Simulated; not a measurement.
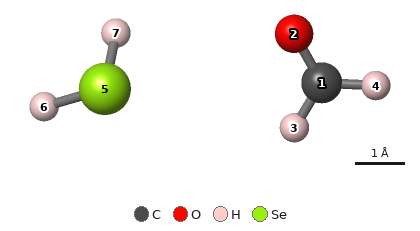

**Figure 1.** The structure as given in the input (ball-and-stick view, seen on its broad side; atoms are numbered from 1 in the order of the input).

Run report: CH4OSe, single-point calculation

The run: single-point calculation of CH4OSe. Method and program: RKS r2SCAN-D4/def2-TZVPPD.

The geometry: rigid move from PBE0-D4/def2-TZVP.

**Input file**
```yaml
crystal:
  periodic: [false, false, false]
  atoms:
    - {symbol: C, position_ang: [0.025837, -0.154615, -1.691855]}
    - {symbol: O, position_ang: [-0.471973, 0.823185, -1.212736]}
    - {symbol: H, position_ang: [0.552536, -0.903847, -1.069534]}
    - {symbol: H, position_ang: [-0.017519, -0.355242, -2.780619]}
    - {symbol: Se, position_ang: [0.489520, 0.451724, 2.677922]}
    - {symbol: H, position_ang: [0.353026, -0.167250, 4.002892]}
    - {symbol: H, position_ang: [-0.963463, 0.518781, 2.508727]}
basis:
  gaussian: {orbitals: "def2-TZVPPD.json"}
hamiltonian: {xc: r2scan, dispersion: d4}
```

Machine: 4 threads of Intel Xeon @ 2.50GHz, 31 GiB of memory available, shared host.

Launched with:
```bash
dft run in.yaml --threads 4 --pin off --events-out ev --progress --plain --max-ram 9574MiB
```

**Log**
```
Functional definition: r2SCAN
  name "r2SCAN"
  cite "Furness, Kaplan, Ning, Perdew & Sun, J. Phys. Chem. Lett. 11, 8208 (2020) doi:10.1021/acs.jpclett.0c02405"
  cite "Furness, Kaplan, Ning, Perdew & Sun, J. Phys. Chem. Lett. 11, 9248 (2020) doi:10.1021/acs.jpclett.0c03077"
  parent r2scan
  parameter k0 = 0.174
  parameter k1 = 0.065
  parameter a1 = 4.9479
  exchange = r2scan_x(k0 = k0, k1 = k1, a1 = a1)
  correlation = r2scan_c
1017 factors; their error is unknown
mean field evaluation 1: about -68493.5571 eV, gradient 4.4e1 eV
mean field evaluation 2: about -68484.3993 eV, gradient 8.2e1 eV
mean field evaluation 4: about -68497.1954 eV, gradient 3.2e0 eV
mean field evaluation 8: about -68497.2182 eV, gradient 5.7e-2 eV
mean field evaluation 16: about -68497.1912 eV, gradient 1.4e-4 eV
mean field -68497.19124835 eV, -2517.2253493129 hartree, gradient 6.5e-5 eV, S^2 0.000000; 0 other end points of the search recorded, 0 dependent functions left out
reference -68497.19126873 eV, -2517.2253500620 hartree; 26, 26 occupied and 176, 176 virtual orbitals, 1017 factors
Total energy: -68497.21021346 eV, -2517.2260462680 hartree
```

**Results in brief**

- outcome: converged
- total energy: −68497.2102 eV
- mean-field energy: −68497.1913 eV
- dispersion energy: −0.0189 eV
- SCF solution under orbital rotations: stable
- wall time: 2.2 s (CPU time 7.3 s)
- peak memory: 0.42 GiB
